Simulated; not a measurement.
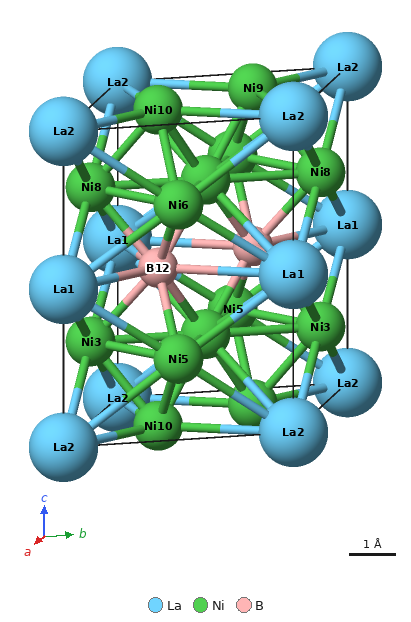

Fig. 1: The structure as given in the input (ball-and-stick view of the cell of the calculation, seen slightly off an axis; atoms are numbered from 1 in the order of the input). An atom can appear more than once, as a periodic image.

## Geometry relaxation, with input and output: LaNi4B (part 1 of 2)

The run: geometry relaxation of LaNi4B (P6/mmm, 12 atoms in the cell). Method and program: DFT PBE, scalar-relativistic, plane waves, PAW, no spin polarisation.

The structure derives from an entry of the Crystallography Open Database. Figures and captions count atoms from 1; the log counts them from 0 in places.

**Input file**
```yaml
crystal:
  lattice:
    - [5.24906682, 0.0, 0.0]
    - [-2.62453341, 4.54582521, 0.0]
    - [0.0, 0.0, 7.05900398]
  atoms:
    - { symbol: La, position: [0.0, 0.0, 0.5] }
    - { symbol: La, position: [0.0, 0.0, 0.0] }
    - { symbol: Ni, position: [0.5, 0.0, 0.256] }
    - { symbol: Ni, position: [0.5, 0.5, 0.256] }
    - { symbol: Ni, position: [0.0, 0.5, 0.256] }
    - { symbol: Ni, position: [0.0, 0.5, 0.744] }
    - { symbol: Ni, position: [0.5, 0.5, 0.744] }
    - { symbol: Ni, position: [0.5, 0.0, 0.744] }
    - { symbol: Ni, position: [0.3333333333, 0.6666666667, 0.0] }
    - { symbol: Ni, position: [0.6666666667, 0.3333333333, 0.0] }
    - { symbol: B, position: [0.3333333333, 0.6666666667, 0.5] }
    - { symbol: B, position: [0.6666666667, 0.3333333333, 0.5] }
basis:
  ecutwfc: 420
kpoints:
  mp_grid: { grid: [6, 6, 4] }
hamiltonian:
  xc: pbe
scf:
  occupations: { method: gaussian, width: 0.1 }
output:
  forces: true
  stress: true
  eigenvalues: true
relax:
  adjacent_minimum: "off"
  f_tol: 0.05
  max_steps: 80
  cell: { stress_tol: 0.5 }
```

Command:
```bash
dft run input.yaml --threads 8 --pin off --max-ram 14336MiB --backend cpu --events-out ev --progress --plain --runs-dir out
```

**Log**
```
Engine: dft, aarch64-unknown-linux-gnu
Pseudopotentials: kind: paw
Pseudopotential: La, paw, valence charge 11, recommended cutoff 420 eV (normal), La.paw
Pseudopotential: Ni, paw, valence charge 18, recommended cutoff 420 eV (normal), Ni.paw
Pseudopotential: B, paw, valence charge 3, recommended cutoff 420 eV (normal), B.paw
Functional definition: PBE
  parameter kappa = 0.804
  parameter beta = 0.06672455060314922
  exchange = pbe_x(kappa = kappa, mu = beta*pi^2/3)
  correlation = pbe_c(beta = beta)
Crystal: 12 atoms, lattice volume = 168.437 Å³
Basis set: ecut = 420 eV, 3305 PW (Γ), exchange–correlation on 72×72×96 points (8 copies of the dense FFT grid, shifted against one another)
Bands: 104, of which v1, the nominal top of the filled ones, is band 86 counted from 1 (85 counted from 0)
Symmetry: 24 space group operations
Space group: P6/mmm (ITA 191), of the structure as read, at distance tolerance 5.5e-5 Å
k-points: 21 of 144
Non-local potential: La, projectors of the file, l = 0: 3, l = 1: 2, l = 2: 2, l = 3: 3
Non-local potential: Ni, projectors of the file, l = 0: 3, l = 1: 2, l = 2: 3, l = 3: 1
Non-local potential: B, projectors of the file, l = 0: 2, l = 1: 2, l = 2: 1
PAW form: soft (Blöchl's): semilocal exchange-correlation on the pseudo side does not see the compensation charge
PAW one-centre angular grid: La, 590 points (default); XC on 64 Gauss nodes
PAW one-centre angular grid: Ni, 590 points (default); XC on 64 Gauss nodes
PAW one-centre angular grid: B, 110 points (default); XC on 64 Gauss nodes
Initial density: superposition of atomic densities (neutral atoms: chi_scale 0, normalization atom), corrected by the library's trained network
Initial wavefunctions: pseudopotential atomic-orbital guess
Functional: x = pbe(κ = 0.804, μ = 0.2195149727645171), c = pbe(β = 0.06672455060314922)
SCF iter   1: F=—  HF=-59532.449454 eV  |F-HF|=—  |Δ(HF+E_count)|=         —  Δρ=7.11e-3  dr2=7.89e-2  ethr=1.77e-3  ⟨swp⟩=5.0  Hψ=7576  notcnv=0
preconditioner: auto → Kerker (q_TF=auto, 2.738 Å⁻¹)  [metal: Δε(μ)=0.038 eV  Ē_g=5.775 eV  σ=0.100 eV  W_gap=0.20  n_scr=54 (ndim 8)  ℏωp=29.2 eV  f_vac=0.000  D(μ)=7.48/eV (n_scr^D=60)]
SCF iter   2: F=—  HF=-59532.440137 eV  |F-HF|=—  |Δ(HF+E_count)|=   9.32e-3  Δρ=2.13e-3  dr2=1.37e-2  ethr=4.59e-5  ⟨swp⟩=2.3  Hψ=2881  notcnv=0
SCF iter   3: F=—  HF=-59532.439190 eV  |F-HF|=—  |Δ(HF+E_count)|=   9.46e-4  Δρ=7.12e-4  dr2=2.67e-3  ethr=7.98e-6  ⟨swp⟩=1.9  Hψ=2881  notcnv=0
SCF iter   4: F=—  HF=-59532.439015 eV  |F-HF|=—  |Δ(HF+E_count)|=   1.75e-4  Δρ=2.17e-4  dr2=2.13e-4  ethr=1.55e-6  ⟨swp⟩=2.0  Hψ=2652  notcnv=0
SCF iter   5: F=—  HF=-59532.438990 eV  |F-HF|=—  |Δ(HF+E_count)|=   2.54e-5  Δρ=1.11e-4  dr2=2.25e-5  ethr=1.24e-7  ⟨swp⟩=2.0  Hψ=3578  notcnv=0
SCF iter   6: F=—  HF=-59532.439007 eV  |F-HF|=—  |Δ(HF+E_count)|=   1.69e-5  Δρ=6.63e-5  dr2=6.29e-6  ethr=1.31e-8  ⟨swp⟩=2.0  Hψ=3097  notcnv=0
SCF iter   7: F=—  HF=-59532.439007 eV  |F-HF|=—  |Δ(HF+E_count)|=   3.90e-7  Δρ=1.09e-5  dr2=1.96e-7  ethr=3.66e-9  ⟨swp⟩=1.8  Hψ=2331  notcnv=0
SCF iter   8: F=-59532.439007 eV  HF=-59532.439007 eV  |F-HF|=2.18e-8  |Δ(HF+E_count)|=   4.13e-8  Δρ=3.72e-6  dr2=3.18e-8  ethr=5.81e-11  ⟨swp⟩=10.0  Hψ=10046  notcnv=0
SCF 1 converged in 8 iterations: F = -59532.439007 eV  dr2 = 3.18e-8
  greatest PAW one-centre occupation: 1.001 electrons in one spin orbital (limit 2), on the Ni atom at site 9 (counted from 0), in its partial waves of l = 1
relax step   1: F+E_penalty+E_count = -59532.43900651 eV  Δ(F+E_penalty+E_count) = +0.000e0 eV  max|allowed force component| = 2.247e0 eV/Å  Δτ_max = 0.0000 Å  P = -7.029 GPa  Ω = 168.437 Å³  (8 SCF iters, dr2 threshold 1.00e-7 eV, accepted)
Crystal: 12 atoms, lattice volume = 155.649 Å³
Basis set: ecut = 420 eV, 3101 PW (Γ), exchange–correlation on 72×72×96 points (8 copies of the dense FFT grid, shifted against one another)
Initial density: handed on by an earlier stage of this run
Initial wavefunctions: those handed on with the density
iter 1 solved again at ethr=1.20e-3 eV; its pass at ethr=3.10e-3 eV (dr2=2.07e0 eV) is discarded
SCF iter   1: F=—  HF=-59534.411323 eV  |F-HF|=—  |Δ(HF+E_count)|=         —  Δρ=3.03e-2  dr2=2.07e0  ethr=1.20e-3  ⟨swp⟩=1.0  Hψ=12297  notcnv=0
preconditioner: auto → Kerker (q_TF=auto, 2.774 Å⁻¹)  [metal: Δε(μ)=0.065 eV  Ē_g=6.111 eV  σ=0.100 eV  W_gap=0.34  n_scr=54 (ndim 8)  ℏωp=30.4 eV  f_vac=0.000  D(μ)=3.06/eV (n_scr^D=22)]
SCF iter   2: F=—  HF=-59534.236641 eV  |F-HF|=—  |Δ(HF+E_count)|=   1.75e-1  Δρ=1.11e-2  dr2=5.91e-1  ethr=1.20e-3  ⟨swp⟩=2.1  Hψ=2559  notcnv=0
SCF iter   3: F=—  HF=-59534.166606 eV  |F-HF|=—  |Δ(HF+E_count)|=   7.00e-2  Δρ=4.10e-3  dr2=6.86e-2  ethr=3.43e-4  ⟨swp⟩=2.1  Hψ=3158  notcnv=0  defer=129
SCF iter   4: F=—  HF=-59534.159425 eV  |F-HF|=—  |Δ(HF+E_count)|=   7.18e-3  Δρ=1.81e-3  dr2=7.00e-3  ethr=3.99e-5  ⟨swp⟩=2.0  Hψ=3560  notcnv=0  defer=132
SCF iter   5: F=—  HF=-59534.158582 eV  |F-HF|=—  |Δ(HF+E_count)|=   8.43e-4  Δρ=4.11e-4  dr2=4.25e-4  ethr=4.07e-6  ⟨swp⟩=2.2  Hψ=3025  notcnv=0  defer=132
SCF iter   6: F=—  HF=-59534.158556 eV  |F-HF|=—  |Δ(HF+E_count)|=   2.58e-5  Δρ=2.30e-4  dr2=6.78e-5  ethr=2.47e-7  ⟨swp⟩=2.0  Hψ=3429  notcnv=0  defer=137
SCF iter   7: F=—  HF=-59534.158546 eV  |F-HF|=—  |Δ(HF+E_count)|=   1.01e-5  Δρ=1.00e-4  dr2=1.33e-5  ethr=3.94e-8  ⟨swp⟩=2.0  Hψ=3496  notcnv=0  defer=141
SCF iter   8: F=-59534.158545 eV  HF=-59534.158546 eV  |F-HF|=3.33e-7  |Δ(HF+E_count)|=   6.27e-7  Δρ=1.73e-5  dr2=5.40e-7  ethr=6.98e-10  ⟨swp⟩=10.2  Hψ=12207  notcnv=0
SCF 2 converged in 8 iterations: F = -59534.158545 eV  dr2 = 5.40e-7
relax step   2: F+E_penalty+E_count = -59534.15854521 eV  Δ(F+E_penalty+E_count) = -1.720e0 eV  max|allowed force component| = 1.396e0 eV/Å  Δτ_max = 0.1215 Å  P = +1.472 GPa  Ω = 155.649 Å³  energy of the carried Pulay correction = +4.354e-3 eV  (8 SCF iters, dr2 threshold 1.20e-6 eV, accepted)
Crystal: 12 atoms, lattice volume = 155.079 Å³
Basis set: ecut = 420 eV, 3077 PW (Γ), exchange–correlation on 72×72×96 points (8 copies of the dense FFT grid, shifted against one another)
iter 1 solved again at ethr=1.39e-3 eV; its pass at ethr=3.10e-3 eV (dr2=2.38e0 eV) is discarded
SCF iter   1: F=—  HF=-59535.101446 eV  |F-HF|=—  |Δ(HF+E_count)|=         —  Δρ=2.37e-2  dr2=2.39e0  ethr=1.39e-3  ⟨swp⟩=1.0  Hψ=10516  notcnv=0
preconditioner: auto → Kerker (q_TF=auto, 2.776 Å⁻¹)  [metal: Δε(μ)=0.035 eV  Ē_g=6.260 eV  σ=0.100 eV  W_gap=0.19  n_scr=54 (ndim 8)  ℏωp=30.4 eV  f_vac=0.000  D(μ)=3.45/eV (n_scr^D=22)]
SCF iter   2: F=—  HF=-59534.871450 eV  |F-HF|=—  |Δ(HF+E_count)|=   2.30e-1  Δρ=1.22e-2  dr2=9.99e-1  ethr=1.39e-3  ⟨swp⟩=2.9  Hψ=3196  notcnv=0  defer=5
SCF iter   3: F=—  HF=-59534.735898 eV  |F-HF|=—  |Δ(HF+E_count)|=   1.36e-1  Δρ=2.81e-3  dr2=4.36e-2  ethr=5.81e-4  ⟨swp⟩=2.1  Hψ=3310  notcnv=0  defer=111
SCF iter   4: F=—  HF=-59534.730102 eV  |F-HF|=—  |Δ(HF+E_count)|=   5.80e-3  Δρ=2.31e-3  dr2=1.07e-2  ethr=2.53e-5  ⟨swp⟩=2.0  Hψ=3218  notcnv=0  defer=127
SCF iter   5: F=—  HF=-59534.729171 eV  |F-HF|=—  |Δ(HF+E_count)|=   9.31e-4  Δρ=4.74e-4  dr2=4.92e-4  ethr=6.22e-6  ⟨swp⟩=2.0  Hψ=3267  notcnv=0  defer=127
SCF iter   6: F=—  HF=-59534.729186 eV  |F-HF|=—  |Δ(HF+E_count)|=   1.51e-5  Δρ=2.89e-4  dr2=1.09e-4  ethr=2.86e-7  ⟨swp⟩=2.0  Hψ=3535  notcnv=0  defer=143
SCF iter   7: F=—  HF=-59534.729170 eV  |F-HF|=—  |Δ(HF+E_count)|=   1.64e-5  Δρ=1.13e-4  dr2=1.73e-5  ethr=6.32e-8  ⟨swp⟩=2.0  Hψ=3401  notcnv=0  defer=149
SCF iter   8: F=—  HF=-59534.729168 eV  |F-HF|=—  |Δ(HF+E_count)|=   1.01e-6  Δρ=2.53e-5  dr2=1.46e-6  ethr=1.00e-8  ⟨swp⟩=2.1  Hψ=3433  notcnv=0  defer=154
SCF iter   9: F=-59534.729168 eV  HF=-59534.729168 eV  |F-HF|=7.14e-8  |Δ(HF+E_count)|=   1.22e-7  Δρ=7.02e-6  dr2=7.49e-8  ethr=6.98e-10  ⟨swp⟩=11.1  Hψ=10688  notcnv=0
SCF 3 converged in 9 iterations: F = -59534.729168 eV  dr2 = 7.49e-8
relax step   3: F+E_penalty+E_count = -59534.72916830 eV  Δ(F+E_penalty+E_count) = -5.706e-1 eV  max|allowed force component| = 2.904e-1 eV/Å  Δτ_max = 0.1737 Å  P = +3.841 GPa  Ω = 155.079 Å³  energy of the carried Pulay correction = +4.556e-3 eV  (9 SCF iters, dr2 threshold 1.20e-6 eV, accepted)
Crystal: 12 atoms, lattice volume = 159.932 Å³
Basis set: ecut = 420 eV, 3137 PW (Γ), exchange–correlation on 72×72×96 points (8 copies of the dense FFT grid, shifted against one another)
iter 1 solved again at ethr=1.49e-4 eV; its pass at ethr=3.10e-3 eV (dr2=2.57e-1 eV) is discarded
SCF iter   1: F=—  HF=-59534.816154 eV  |F-HF|=—  |Δ(HF+E_count)|=         —  Δρ=1.20e-2  dr2=2.62e-1  ethr=1.49e-4  ⟨swp⟩=1.9  Hψ=10343  notcnv=0
preconditioner: auto → Kerker (q_TF=auto, 2.762 Å⁻¹)  [metal: Δε(μ)=0.058 eV  Ē_g=6.104 eV  σ=0.100 eV  W_gap=0.32  n_scr=54 (ndim 8)  ℏωp=29.9 eV  f_vac=0.000  D(μ)=3.47/eV (n_scr^D=22)]
SCF iter   2: F=—  HF=-59534.789967 eV  |F-HF|=—  |Δ(HF+E_count)|=   2.62e-2  Δρ=3.67e-3  dr2=5.61e-2  ethr=1.49e-4  ⟨swp⟩=2.0  Hψ=2650  notcnv=0
SCF iter   3: F=—  HF=-59534.781826 eV  |F-HF|=—  |Δ(HF+E_count)|=   8.14e-3  Δρ=1.34e-3  dr2=8.31e-3  ethr=3.26e-5  ⟨swp⟩=2.0  Hψ=3271  notcnv=0
SCF iter   4: F=—  HF=-59534.780947 eV  |F-HF|=—  |Δ(HF+E_count)|=   8.79e-4  Δρ=6.34e-4  dr2=8.01e-4  ethr=4.83e-6  ⟨swp⟩=2.0  Hψ=3551  notcnv=0
SCF iter   5: F=—  HF=-59534.780825 eV  |F-HF|=—  |Δ(HF+E_count)|=   1.22e-4  Δρ=9.85e-5  dr2=4.69e-5  ethr=4.66e-7  ⟨swp⟩=1.4  Hψ=2499  notcnv=0
SCF iter   6: F=—  HF=-59534.780825 eV  |F-HF|=—  |Δ(HF+E_count)|=   4.81e-7  Δρ=6.05e-5  dr2=4.88e-6  ethr=2.73e-8  ⟨swp⟩=2.0  Hψ=3708  notcnv=0
SCF iter   7: F=—  HF=-59534.780824 eV  |F-HF|=—  |Δ(HF+E_count)|=   7.27e-7  Δρ=3.90e-5  dr2=1.99e-6  ethr=6.98e-10  ⟨swp⟩=8.7  Hψ=10501  notcnv=0
SCF iter   8: F=-59534.780824 eV  HF=-59534.780824 eV  |F-HF|=5.20e-8  |Δ(HF+E_count)|=   1.25e-7  Δρ=6.58e-6  dr2=7.86e-8  ethr=6.98e-10  ⟨swp⟩=5.9  Hψ=8721  notcnv=0
SCF 4 converged in 8 iterations: F = -59534.780824 eV  dr2 = 7.86e-8
relax step   4: F+E_penalty+E_count = -59534.78082388 eV  Δ(F+E_penalty+E_count) = -5.166e-2 eV  max|allowed force component| = 6.269e-2 eV/Å  Δτ_max = 0.0228 Å  P = -1.464 GPa  Ω = 159.932 Å³  energy of the carried Pulay correction = +2.858e-3 eV  (8 SCF iters, dr2 threshold 1.20e-6 eV, accepted)
Crystal: 12 atoms, lattice volume = 158.520 Å³
Basis set: ecut = 420 eV, 3113 PW (Γ), exchange–correlation on 72×72×96 points (8 copies of the dense FFT grid, shifted against one another)
iter 1 solved again at ethr=1.16e-5 eV; its pass at ethr=3.10e-3 eV (dr2=1.99e-2 eV) is discarded
SCF iter   1: F=—  HF=-59534.791960 eV  |F-HF|=—  |Δ(HF+E_count)|=         —  Δρ=3.24e-3  dr2=1.75e-2  ethr=1.16e-5  ⟨swp⟩=2.0  Hψ=9627  notcnv=0
preconditioner: auto → Kerker (q_TF=auto, 2.766 Å⁻¹)  [metal: Δε(μ)=0.040 eV  Ē_g=6.128 eV  σ=0.100 eV  W_gap=0.22  n_scr=54 (ndim 8)  ℏωp=30.1 eV  f_vac=0.000  D(μ)=3.41/eV (n_scr^D=22)]
SCF iter   2: F=—  HF=-59534.790277 eV  |F-HF|=—  |Δ(HF+E_count)|=   1.68e-3  Δρ=1.04e-3  dr2=3.62e-3  ethr=1.02e-5  ⟨swp⟩=1.4  Hψ=2196  notcnv=0
SCF iter   3: F=—  HF=-59534.789849 eV  |F-HF|=—  |Δ(HF+E_count)|=   4.28e-4  Δρ=2.42e-4  dr2=3.61e-4  ethr=2.11e-6  ⟨swp⟩=2.0  Hψ=3008  notcnv=0
SCF iter   4: F=—  HF=-59534.789794 eV  |F-HF|=—  |Δ(HF+E_count)|=   5.52e-5  Δρ=1.12e-4  dr2=3.33e-5  ethr=2.10e-7  ⟨swp⟩=2.0  Hψ=3751  notcnv=0
SCF iter   5: F=—  HF=-59534.789790 eV  |F-HF|=—  |Δ(HF+E_count)|=   3.91e-6  Δρ=1.86e-5  dr2=1.65e-6  ethr=1.94e-8  ⟨swp⟩=1.3  Hψ=2353  notcnv=0
SCF iter   6: F=-59534.789790 eV  HF=-59534.789790 eV  |F-HF|=2.03e-7  |Δ(HF+E_count)|=   5.43e-8  Δρ=1.03e-5  dr2=2.53e-7  ethr=6.98e-10  ⟨swp⟩=6.6  Hψ=9310  notcnv=0
SCF 5 converged in 6 iterations: F = -59534.789790 eV  dr2 = 2.53e-7
relax step   5: F+E_penalty+E_count = -59534.78978977 eV  Δ(F+E_penalty+E_count) = -8.966e-3 eV  max|allowed force component| = 4.199e-3 eV/Å  Δτ_max = 0.0037 Å  P = -0.085 GPa  Ω = 158.520 Å³  energy of the carried Pulay correction = +3.346e-3 eV  (6 SCF iters, dr2 threshold 1.20e-6 eV, accepted)
Initial wavefunctions: pseudopotential atomic-orbital guess (no wavefunctions were taken with the density)
iter 1 solved again at ethr=2.76e-7 eV; its pass at ethr=3.10e-3 eV (dr2=4.74e-4 eV) is discarded
SCF iter   1: F=—  HF=-59534.786121 eV  |F-HF|=—  |Δ(HF+E_count)|=         —  Δρ=9.07e-5  dr2=2.52e-6  ethr=2.76e-7  ⟨swp⟩=4.0  Hψ=13053  notcnv=0
preconditioner: auto → Kerker (q_TF=auto, 2.766 Å⁻¹)  [metal: Δε(μ)=0.050 eV  Ē_g=6.132 eV  σ=0.100 eV  W_gap=0.28  n_scr=54 (ndim 8)  ℏωp=30.1 eV  f_vac=0.000  D(μ)=3.42/eV (n_scr^D=22)]
SCF iter   2: F=—  HF=-59534.786099 eV  |F-HF|=—  |Δ(HF+E_count)|=   2.18e-5  Δρ=9.62e-5  dr2=9.01e-6  ethr=1.47e-9  ⟨swp⟩=2.9  Hψ=4118  notcnv=0
SCF iter   3: F=—  HF=-59534.786099 eV  |F-HF|=—  |Δ(HF+E_count)|=   8.19e-7  Δρ=1.66e-5  dr2=1.15e-7  ethr=1.47e-9  ⟨swp⟩=2.0  Hψ=3149  notcnv=0
SCF iter   4: F=—  HF=-59534.786099 eV  |F-HF|=—  |Δ(HF+E_count)|=   6.50e-8  Δρ=5.59e-6  dr2=2.96e-8  ethr=6.68e-11  ⟨swp⟩=2.0  Hψ=4008  notcnv=0
SCF iter   5: F=—  HF=-59534.786099 eV  |F-HF|=—  |Δ(HF+E_count)|=   2.71e-8  Δρ=3.69e-6  dr2=1.90e-8  ethr=1.72e-11  ⟨swp⟩=2.0  Hψ=3191  notcnv=0
SCF iter   6: F=-59534.786099 eV  HF=-59534.786099 eV  |F-HF|=1.74e-9  |Δ(HF+E_count)|=  5.09e-11  Δρ=1.03e-6  dr2=1.92e-9  ethr=6.98e-12  ⟨swp⟩=3.2  Hψ=7774  notcnv=0
SCF 6 converged in 6 iterations: F = -59534.786099 eV  dr2 = 1.92e-9
relax step   6: F+E_penalty+E_count = -59534.78609873 eV  Δ(F+E_penalty+E_count) = +3.691e-3 eV  max|allowed force component| = 3.706e-3 eV/Å  Δτ_max = 0.0000 Å  P = -0.069 GPa  Ω = 158.520 Å³  stress off target by 1.77e-1 GPa  SCF on the basis re-selected at this cell (its energy is not comparable with the rows above)  (6 SCF iters)
```

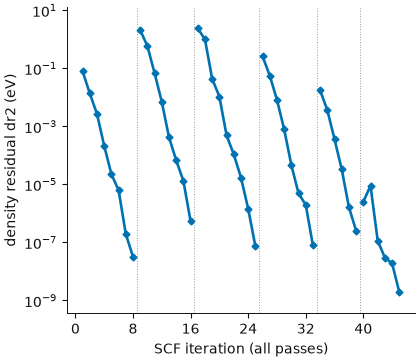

Fig. 2: Convergence of the self-consistent field: density residual dr2 against the SCF iteration. The dotted lines part the SCF passes of the relaxation: geometry steps, rejected trials and re-solves on a re-selected basis. The 6 passes take 6 to 9 iterations each, 45 in all.

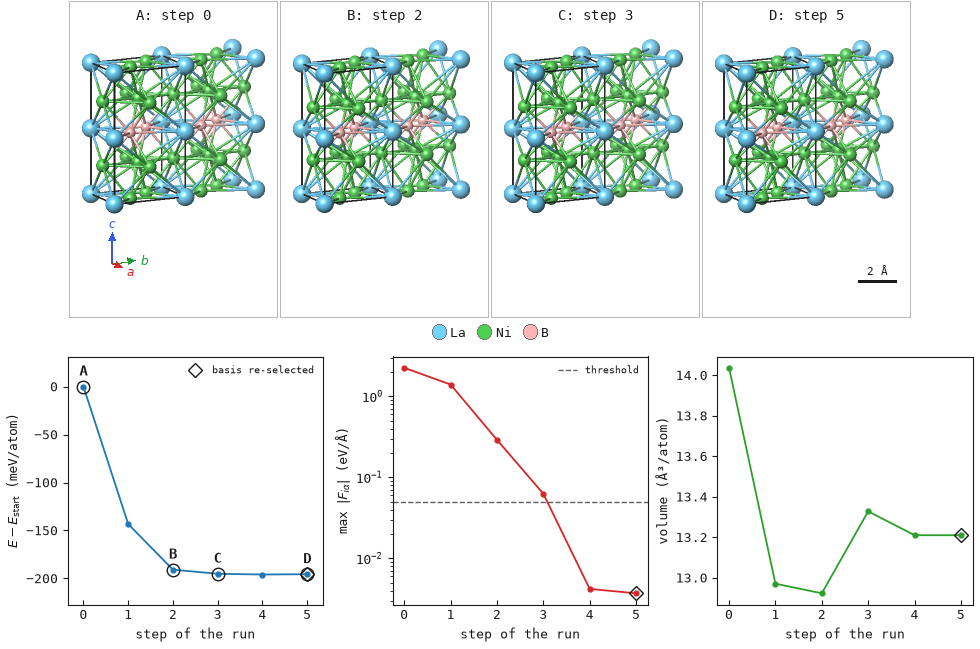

Fig. 3: Frames of the relaxation (ball-and-stick view of the cell of the calculation, repeated 1 × 2 × 1, seen slightly off an axis) above the curves, on which the letters mark them (the first geometry is step 0 here and step 1 in the log).

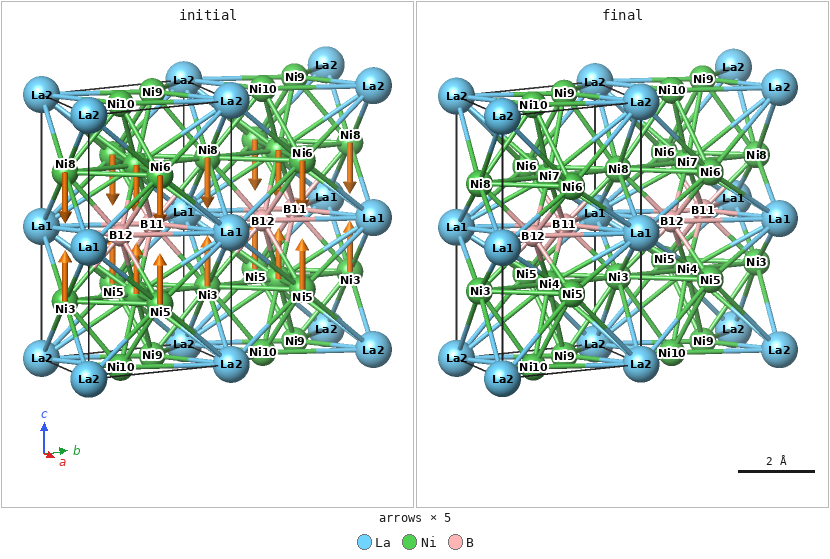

Fig. 4: Before (left) and after (right) the relaxation, at one scale (ball-and-stick view of the cell of the calculation, repeated 1 × 2 × 1, seen slightly off an axis). The orange arrows give the displacements (without the part carried along by the change of the cell), magnified 5 times. Over 4 geometry steps the energy falls by 196 meV per atom. Largest force component: 2.2 eV/Å at the start, 0.0037 eV/Å at the end. Pressure: −7.03 GPa at the start and −0.07 GPa at the end. The largest moves relative to the cell, 0.27 Å, are those of Ni3, Ni4, Ni5, Ni6, Ni7 and Ni8. B and La stay in place. Cell: a = b 5.249 → 5.107 Å (−2.7 %), c 7.059 → 7.018 Å (−0.6 %). Volume −5.9 %. Among the contacts that change: Ni3–B11 2.294 → 2.059 Å, La1–Ni3 3.139 → 2.931 Å, Ni3–Ni10 2.358 → 2.542 Å, La2–Ni3 3.187 → 3.288 Å. The space group stays P6/mmm (No. 191). A last SCF at the same geometry on a re-selected plane-wave basis shifts the energy by +0.3 meV per atom. (Atoms are counted from 1 in the order of the input.)

Run time: the PBE cell relaxation behind this (12 atoms in its input) took 23 s on 8 threads of Arm Neoverse V2, with a peak memory of 1.2 GiB. The host was shared, so the time is rough. The program was a development build.
